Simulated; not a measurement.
**CH₂B (quartet): inputs that go wrong at distance B1–H3 = 1.635 Å**

2 inputs are run for CH₂B (quartet) as typed; the log has to tell whether the result can be used and what must change.

The runs use an electronic-structure code, Gaussian basis; the settings change from run to run.

16 further runs of the same task are left out: 1 for a mislabelled method, 11 that didn't finish, 4 set aside as unsound or not needed.

## 1. The geometry

The geometry derives from a PBE0/def2-TZVP stationary point (not a proven minimum). One bond is set to the value named and the two fragments are kept rigid.

4 atoms, charge 0, spin multiplicity 4.

Atoms are counted from 1 here; the program's logs count them from 0.

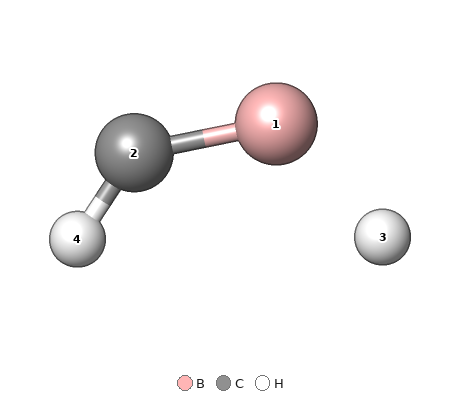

The geometry (boron pink, carbon grey, hydrogen white); atoms are numbered from 1 in the order of the file.

## 2. Input 1

File in.yaml:

```yaml
crystal:
  periodic: [false, false, false]
  atoms:
    - {symbol: B, position_ang: [0.000000, -0.119378, 0.792678]}
    - {symbol: C, position_ang: [0.000000, -0.059120, -0.732972]}
    - {symbol: H, position_ang: [0.000000, 1.238774, 1.702980]}
    - {symbol: H, position_ang: [0.000000, 0.746130, -1.470966]}
basis:
  gaussian: {orbitals: cc-pVDZ}
magnetization: {spin_polarized: true, initial_magnetization: 4}
correlation: {method: mp2, electrons: valence}
output: {forces: true}
```

Started as:

```
> dft run in.yaml --threads 1 --pin off --events-out ev --progress --plain --max-ram 2393MiB
```

The log of the run:

```text
Error: a molecule whose nuclei and cores have a total charge of 13 cannot have a net charge of 0 together with 4 unpaired electrons
```

Run time: 0.03 s. Hardware: 1 thread of Arm Neoverse V2, shared host.

**Diagnosis.** The run was refused. The number of unpaired electrons doesn't fit the electron count. Fix: make charge and initial_magnetization agree.

## 3. Input 2

File in.yaml:

```yaml
crystal:
  periodic: [false, false, false]
  atoms:
    - {symbol: B, position_ang: [0.000000, -0.119378, 0.792678]}
    - {symbol: C, position_ang: [0.000000, -0.059120, -0.732972]}
    - {symbol: H, position_ang: [0.000000, 1.238774, 1.702980]}
    - {symbol: H, position_ang: [0.000000, 0.746130, -1.470966]}
basis:
  gaussian: {orbitals: cc-pVDZ}
magnetization: {spin_polarized: false, initial_magnetization: 3}
correlation: {method: fic_mrcisd_q, electrons: outside_noble_gas, active_space: {window: {electrons: 5, orbitals: 5}, states: [{multiplicity: 5, weights: [1, 1, 1, 1, 1, 1, 1, 1, 1, 1, 1, 1, 1, 1, 1, 1, 1, 1, 1, 1, 1, 1, 1, 1, 1, 1, 1, 1, 1, 1]}]}}
scf: {omitted_lower_state_checks: [cluster_reference]}
```

The command is unchanged.

The log of the run:

```text
Functional definition: HF
  name "HF"
  cite "Fock, Z. Phys. 61, 126 (1930) doi:10.1007/BF01340294"
  parent pbe
  exchange = exact_x
  correlation = 0
these checks for a lower state are left out or cut short: cluster_reference
698 factors; integrals over basis functions are off by at most 1.5e-7 eV
mean field evaluation 1: about -1726.5080 eV, gradient 1.1e1 eV
mean field evaluation 2: about -1726.5090 eV, gradient 1.1e1 eV
mean field evaluation 4: about -1728.0909 eV, gradient 1.6e0 eV
mean field evaluation 8: about -1728.1485 eV, gradient 7.9e-4 eV
mean field -1728.14854632 eV, -63.5082876961 hartree, gradient 2.3e-6 eV, S^2 3.750000; 0 other end points of the search recorded, 0 dependent functions left out
reference -1728.14854632 eV, -63.5082876961 hartree; 8, 5 occupied and 30, 33 virtual orbitals, 698 factors
Error: 5 electrons in 5 orbitals have no state of multiplicity 5
```

It took 0.18 s on 1 thread of Arm Neoverse V2, shared host.

Diagnosis: The run stopped with an error. The list of states asked for (weights, spin or count) can't be met. Cure: mend what the message names.

## 4. Summary

```
input                  level                ended                                                               cause    time
    1     MP2 on UHF/cc-pVDZ              refused     the number of unpaired electrons doesn't fit the electron count  0.03 s
    2  MRCISD+Q(5,5)/cc-pVDZ  stopped by an error  the list of states asked for (weights, spin or count) can't be met  0.18 s
```

1 refused, 1 stopped by an error.
